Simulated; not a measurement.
# B₂FH₅Si: single points with varied inputs, part 2 of 2

Gaussian basis; the settings change from run to run.

## (6) wB97/ANO-RCC-VTZP

Options: atoms shaken by 0.15 Å.

in.yaml reads:

```yaml
crystal:
  periodic: [false, false, false]
  atoms:
    - {symbol: F, position_ang: [1.366696, 1.350402, -1.787621]}
    - {symbol: B, position_ang: [0.447493, 0.302972, -1.814548]}
    - {symbol: B, position_ang: [-0.536015, 0.352794, -0.306433]}
    - {symbol: Si, position_ang: [-0.445911, -0.688167, 1.343651]}
    - {symbol: H, position_ang: [0.923834, -0.611052, -2.653823]}
    - {symbol: H, position_ang: [-1.645969, 0.696259, -0.533947]}
    - {symbol: H, position_ang: [-1.076231, -1.249841, 1.484390]}
    - {symbol: H, position_ang: [1.616748, -1.182470, 1.290174]}
    - {symbol: H, position_ang: [-0.232443, 0.625369, 2.625117]}
basis:
  gaussian: {orbitals: ANO-RCC-VTZP}
hamiltonian: {xc: {name: wB97}}
```

Command:

```
dft run in.yaml --threads 2 --pin off --events-out ev --progress --plain --max-ram 4352MiB
```

The log of the run:

```text
Functional definition: wB97
  name "wB97"
  cite "Chai & Head-Gordon, J. Chem. Phys. 128, 084106 (2008) doi:10.1063/1.2834918"
  cite "Becke, J. Chem. Phys. 107, 8554 (1997) doi:10.1063/1.475007"
  parameter omega = 0.4/bohr
  parameter cx1 = 1.13116
  parameter cx2 = -2.74915
  parameter cx3 = 12.0900
  parameter cx4 = -5.71642
  parameter css1 = -2.55352
  parameter css2 = 11.8926
  parameter css3 = -26.9452
  parameter css4 = 17.0927
  parameter cos1 = 3.99051
  parameter cos2 = -17.0066
  parameter cos3 = 1.07292
  parameter cos4 = 8.88211
  # The coefficients of nought are those of the uniform gas.
  exchange = spin_sum(e_x_unif_sr(omega)*poly(b97_u_x, 1, cx1, cx2, cx3, cx4)) + exact_x_lr(omega)
  correlation = spin_sum(e_c_pw_same_spin*poly(b97_u_same, 1, css1, css2, css3, css4))
      + integral(e_c_pw_opposite_spin*poly(b97_u_opposite, 1, cos1, cos2, cos3, cos4))
1393 factors; their error is unknown
505 factors; integrals over basis functions are off by at most 9.5e-5 eV
mean field evaluation 1: about -12032.8169 eV, gradient 3.1e1 eV
mean field evaluation 2: about -12033.1089 eV, gradient 3.7e1 eV
mean field evaluation 4: about -12034.8772 eV, gradient 7.6e-1 eV
mean field evaluation 8: about -12034.8568 eV, gradient 2.0e-1 eV
mean field evaluation 16: about -12034.8570 eV, gradient 3.6e-5 eV
mean field -12034.85700392 eV, -442.2728373749 hartree, gradient 3.8e-5 eV, S^2 0.000000; 0 other end points of the search recorded, 0 dependent functions left out
reference -12034.85698556 eV, -442.2728367004 hartree; 19, 19 occupied and 175, 175 virtual orbitals, 1393 factors
Total energy: -12034.85698556 eV, -442.2728367004 hartree
Relativity: scalar
```

It took 15 s on 2 threads of Arm Neoverse V1, shared host; peak memory 0.46 GiB.

## (7) CCSD/def2-SVPD

Options: atoms shaken by 0.15 Å, correlated electrons set to all.

in.yaml reads:

```yaml
crystal:
  periodic: [false, false, false]
  atoms:
    - {symbol: F, position_ang: [1.632741, 1.483749, -1.815369]}
    - {symbol: B, position_ang: [0.697376, 0.427075, -1.698726]}
    - {symbol: B, position_ang: [-0.648620, 0.204319, -0.537417]}
    - {symbol: Si, position_ang: [-0.171482, -0.797071, 1.357882]}
    - {symbol: H, position_ang: [0.677303, -0.514114, -2.469039]}
    - {symbol: H, position_ang: [-1.759666, 0.669897, -0.595084]}
    - {symbol: H, position_ang: [-1.186192, -1.624656, 1.755973]}
    - {symbol: H, position_ang: [0.910830, -1.161472, 1.168909]}
    - {symbol: H, position_ang: [0.003802, 0.752549, 2.262786]}
basis:
  gaussian: {orbitals: def2-SVPD}
hamiltonian: {xc: {name: HF}}
correlation: {method: ccsd, electrons: all}
```

Same command.

The log of the run:

```text
Functional definition: HF
  name "HF"
  cite "Fock, Z. Phys. 61, 126 (1930) doi:10.1007/BF01340294"
  parent pbe
  exchange = exact_x
  correlation = 0
1245 factors; integrals over basis functions are off by at most 1.1e-3 eV
mean field evaluation 1: about -11979.6602 eV, gradient 2.7e1 eV
mean field evaluation 2: about -11979.6796 eV, gradient 2.7e1 eV
mean field evaluation 4: about -11982.0052 eV, gradient 3.5e0 eV
mean field evaluation 8: about -11982.0688 eV, gradient 1.5e-1 eV
mean field evaluation 16: about -11982.0378 eV, gradient 4.5e-1 eV
mean field -11982.06913277 eV, -440.3329188910 hartree, gradient 9.0e-6 eV, S^2 0.000000; 0 other end points of the search recorded, 0 dependent functions left out
reference -11982.06913277 eV, -440.3329188910 hartree; 19, 19 occupied and 108, 108 virtual orbitals, 1245 factors
second order -13.20023524 eV of doubles, -0.00000000 eV of singles
cycle   1  -14.07524371 eV  change   -8.8e-1 eV  update   1.1e-1
cycle   2  -14.53540296 eV  change   -4.6e-1 eV  update   3.4e-2
cycle   3  -14.66355996 eV  change   -1.3e-1 eV  update   2.0e-2
cycle   4  -14.65813640 eV  change    5.4e-3 eV  update   5.3e-3
cycle   5  -14.65495259 eV  change    3.2e-3 eV  update   2.2e-3
cycle   6  -14.65523258 eV  change   -2.8e-4 eV  update   7.3e-4
cycle   7  -14.65507747 eV  change    1.6e-4 eV  update   2.6e-4
cycle   8  -14.65499771 eV  change    8.0e-5 eV  update   1.2e-4
cycle   9  -14.65503931 eV  change   -4.2e-5 eV  update   5.6e-5
cycle  10  -14.65503985 eV  change   -5.3e-7 eV  update   2.7e-5
Total energy: -11996.72417261 eV, -440.8714816718 hartree
```

It took 18 s on 2 threads of Arm Neoverse V1, shared host; peak memory 1 GiB.

T1 0.012.

## (8) PBEsol/cc-pVTZ-DK

This run has atoms shaken by 0.15 Å, a grid of angular degree 23, high accuracy.

in.yaml reads:

```yaml
crystal:
  periodic: [false, false, false]
  atoms:
    - {symbol: F, position_ang: [1.442157, 1.244077, -1.516931]}
    - {symbol: B, position_ang: [0.513646, 0.636613, -1.592222]}
    - {symbol: B, position_ang: [-0.458490, 0.374127, -0.558716]}
    - {symbol: Si, position_ang: [-0.301721, -0.606246, 1.385950]}
    - {symbol: H, position_ang: [0.726055, -0.433668, -2.787766]}
    - {symbol: H, position_ang: [-1.844123, 0.789982, -0.541566]}
    - {symbol: H, position_ang: [-1.178157, -1.488269, 1.973461]}
    - {symbol: H, position_ang: [0.921537, -1.171493, 1.392789]}
    - {symbol: H, position_ang: [-0.047407, 0.594742, 2.271403]}
basis:
  gaussian: {orbitals: cc-pVTZ-DK, final_grid: {core_spheres: 8, valence_spheres: 7, degree: 23}}
hamiltonian: {xc: {name: PBEsol}}
accuracy: high
```

Same command.

The log of the run:

```text
Functional definition: PBEsol
  name "PBEsol"
  cite "Perdew et al., Phys. Rev. Lett. 100, 136406 (2008) doi:10.1103/PhysRevLett.100.136406"
  cite "Perdew, Burke & Ernzerhof, Phys. Rev. Lett. 77, 3865 (1996) doi:10.1103/PhysRevLett.77.3865"
  parent pbesol
  exchange = pbesol_x
  correlation = pbesol_c
3399 factors; integrals over basis functions are off by at most 8.0e-9 eV
mean field evaluation 1: about -12000.3311 eV, gradient 4.5e1 eV
mean field evaluation 2: about -11993.3000 eV, gradient 6.5e1 eV
mean field evaluation 4: about -12005.2511 eV, gradient 3.4e0 eV
mean field evaluation 8: about -12005.2780 eV, gradient 4.2e-1 eV
mean field evaluation 16: about -12005.2786 eV, gradient 1.9e-4 eV
mean field -12005.27860146 eV, -441.1858511336 hartree, gradient 8.8e-8 eV, S^2 0.000000; 0 other end points of the search recorded, 0 dependent functions left out
reference -12005.27860558 eV, -441.1858512851 hartree; 19, 19 occupied and 175, 175 virtual orbitals, 3399 factors
Total energy: -12005.27860558 eV, -441.1858512851 hartree
Relativity: scalar
```

It took 9 s on 2 threads of Arm Neoverse V1, shared host; peak memory 0.8 GiB.

## (9) HSE06/ANO-RCC-VTZP

Options: charge +1, multiplicity 2, high accuracy.

in.yaml reads:

```yaml
crystal:
  periodic: [false, false, false]
  atoms:
    - {symbol: F, position_ang: [1.412212, 1.443822, -1.812428]}
    - {symbol: B, position_ang: [0.557727, 0.439214, -1.657630]}
    - {symbol: B, position_ang: [-0.551051, 0.333062, -0.423324]}
    - {symbol: Si, position_ang: [-0.142863, -0.505046, 1.360899]}
    - {symbol: H, position_ang: [0.638748, -0.458806, -2.464730]}
    - {symbol: H, position_ang: [-1.678060, 0.716165, -0.568976]}
    - {symbol: H, position_ang: [-1.236848, -1.404309, 1.819910]}
    - {symbol: H, position_ang: [1.141134, -1.253444, 1.417343]}
    - {symbol: H, position_ang: [-0.052398, 0.643042, 2.311836]}
basis:
  gaussian: {orbitals: ANO-RCC-VTZP}
total_charge: 1
magnetization: {spin_polarized: true, initial_magnetization: 1}
hamiltonian: {xc: {name: HSE06}}
accuracy: high
```

Launched as before.

The log of the run:

```text
Functional definition: HSE06
  name "HSE06"
  cite "Heyd, Scuseria & Ernzerhof, J. Chem. Phys. 118, 8207 (2003) doi:10.1063/1.1564060"
  cite "Krukau, Vydrov, Izmaylov & Scuseria, J. Chem. Phys. 125, 224106 (2006) doi:10.1063/1.2404663"
  cite "Heyd & Scuseria, J. Chem. Phys. 120, 7274 (2004) doi:10.1063/1.1668634"
  cite "Ernzerhof & Perdew, J. Chem. Phys. 109, 3313 (1998) doi:10.1063/1.476928"
  cite "Perdew, Burke & Ernzerhof, Phys. Rev. Lett. 77, 3865 (1996) doi:10.1103/PhysRevLett.77.3865"
  parent pbe
  parameter a = 0.25
  parameter omega = 0.11/bohr
  # The whole range is PBE's own exchange, as in plane waves. The composition of these papers is wPBEh.
  exchange = pbe_x - a*pbe_x_sr(omega) + a*exact_x_sr(omega)
  correlation = pbe_c
3680 factors; integrals over basis functions are off by at most 3.4e-9 eV
148 factors; integrals over basis functions are off by at most 1.3e-9 eV
mean field evaluation 1: about -12024.4184 eV, gradient 4.3e1 eV
mean field evaluation 2: about -11987.6633 eV, gradient 1.1e2 eV
mean field evaluation 4: about -12030.2261 eV, gradient 9.3e0 eV
mean field evaluation 8: about -12031.2055 eV, gradient 8.0e-1 eV
mean field evaluation 16: about -12031.2132 eV, gradient 2.8e-3 eV
mean field evaluation 32: about -12031.2132 eV, gradient 6.2e-8 eV
mean field -12031.21324867 eV, -442.1389318393 hartree, gradient 6.3e-8 eV, S^2 0.757308; 2 other end points of the search recorded, 0 dependent functions left out
reference -12031.21325453 eV, -442.1389320546 hartree; 19, 18 occupied and 175, 176 virtual orbitals, 3680 factors
Total energy: -12031.21325453 eV, -442.1389320546 hartree
Relativity: scalar
```

It took 1.9 min on 2 threads of Arm Neoverse V1, shared host; peak memory 1.4 GiB.

⟨S²⟩ 0.757.

## (10) wPBEh/def2-mTZVP

Set apart from the defaults: atoms shaken by 0.15 Å, high accuracy.

in.yaml reads:

```yaml
crystal:
  periodic: [false, false, false]
  atoms:
    - {symbol: F, position_ang: [1.437060, 1.730038, -1.548976]}
    - {symbol: B, position_ang: [0.588616, 0.598199, -1.610480]}
    - {symbol: B, position_ang: [-0.678721, 0.184455, -0.381991]}
    - {symbol: Si, position_ang: [-0.008078, -0.365775, 1.332936]}
    - {symbol: H, position_ang: [0.542777, -0.371456, -2.242194]}
    - {symbol: H, position_ang: [-1.575892, 0.567124, -0.659443]}
    - {symbol: H, position_ang: [-1.401229, -1.332896, 1.866002]}
    - {symbol: H, position_ang: [1.247184, -1.083275, 1.479841]}
    - {symbol: H, position_ang: [0.022488, 0.618957, 2.671503]}
basis:
  gaussian: {orbitals: def2-mTZVP}
hamiltonian: {xc: {name: wPBEh}}
accuracy: high
```

Launched as before.

The log of the run:

```text
Functional definition: wPBEh
  name "wPBEh"
  cite "Heyd, Scuseria & Ernzerhof, J. Chem. Phys. 118, 8207 (2003) doi:10.1063/1.1564060"
  cite "Krukau, Vydrov, Izmaylov & Scuseria, J. Chem. Phys. 125, 224106 (2006) doi:10.1063/1.2404663"
  cite "Heyd & Scuseria, J. Chem. Phys. 120, 7274 (2004) doi:10.1063/1.1668634"
  cite "Ernzerhof & Perdew, J. Chem. Phys. 109, 3313 (1998) doi:10.1063/1.476928"
  cite "Perdew, Burke & Ernzerhof, Phys. Rev. Lett. 77, 3865 (1996) doi:10.1103/PhysRevLett.77.3865"
  parent pbe
  parameter a = 0.25
  parameter omega = 0.11/bohr
  exchange = wpbe_x - a*pbe_x_sr(omega) + a*exact_x_sr(omega)
  correlation = pbe_c
1977 factors; integrals over basis functions are off by at most 6.9e-9 eV
118 factors; integrals over basis functions are off by at most 1.7e-9 eV
mean field evaluation 1: about -12017.5493 eV, gradient 3.1e1 eV
mean field evaluation 2: about -12017.2913 eV, gradient 3.8e1 eV
mean field evaluation 4: about -12019.8552 eV, gradient 2.2e0 eV
mean field evaluation 8: about -12020.0325 eV, gradient 2.4e-1 eV
mean field evaluation 16: about -12020.0327 eV, gradient 3.3e-5 eV
mean field -12020.03271357 eV, -441.7280547528 hartree, gradient 6.5e-8 eV, S^2 0.000000; 0 other end points of the search recorded, 0 dependent functions left out
reference -12020.03271831 eV, -441.7280549270 hartree; 19, 19 occupied and 75, 75 virtual orbitals, 1977 factors
Total energy: -12020.03271831 eV, -441.7280549270 hartree
```

Run time: 4.8 s. Hardware: 2 threads of Arm Neoverse V1, shared host; peak memory 0.31 GiB.

## (11) All runs side by side

```
                level  charge  multiplicity  geometry  functions  energy (eV)     time
          SVWN5/6-31G       0             1   relaxed         50   -11960.436    2.2 s
B2GP-PLYP/aug-cc-pVTZ       0             1    shaken        303   -12021.925     38 s
       RPBE/def2-SVPD      -1             2   relaxed        127   -12022.890    4.6 s
      CCSD/def2-mTZVP       0             3   relaxed         94   -12001.535  2.6 min
    wB97/ANO-RCC-VTZP       0             1    shaken        194   -12034.857     15 s
       CCSD/def2-SVPD       0             1    shaken        127   -11996.724     18 s
    PBEsol/cc-pVTZ-DK       0             1    shaken        194   -12005.279      9 s
   HSE06/ANO-RCC-VTZP       1             2   relaxed        194   -12031.213  1.9 min
     wPBEh/def2-mTZVP       0             1    shaken         94   -12020.033    4.8 s
```

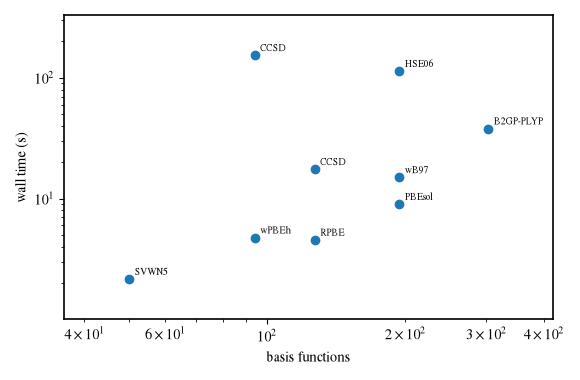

Wall time against the number of basis functions (shared host).

## (12) Results

What follows sums up all 2 parts.

| quantity | value |
| --- | --- |
| runs | 9 |
| quickest | SVWN5/6-31G, 2.2 s |
| slowest | CCSD/def2-mTZVP, 2.6 min |

**Reading.** The runs differ in state or geometry as well as level, so their energies can't be set against each other. Run time spans a factor of 71, from SVWN5/6-31G to CCSD/def2-mTZVP. The jobs differ in tasks and options as well as level. At the PBE0-D4/def2-TZVP geometry and in the same state, runs without warnings or point charges leave forces up to 1.81 eV/Å (SVWN5/6-31G), against 2.4 eV/Å where the atoms were moved.
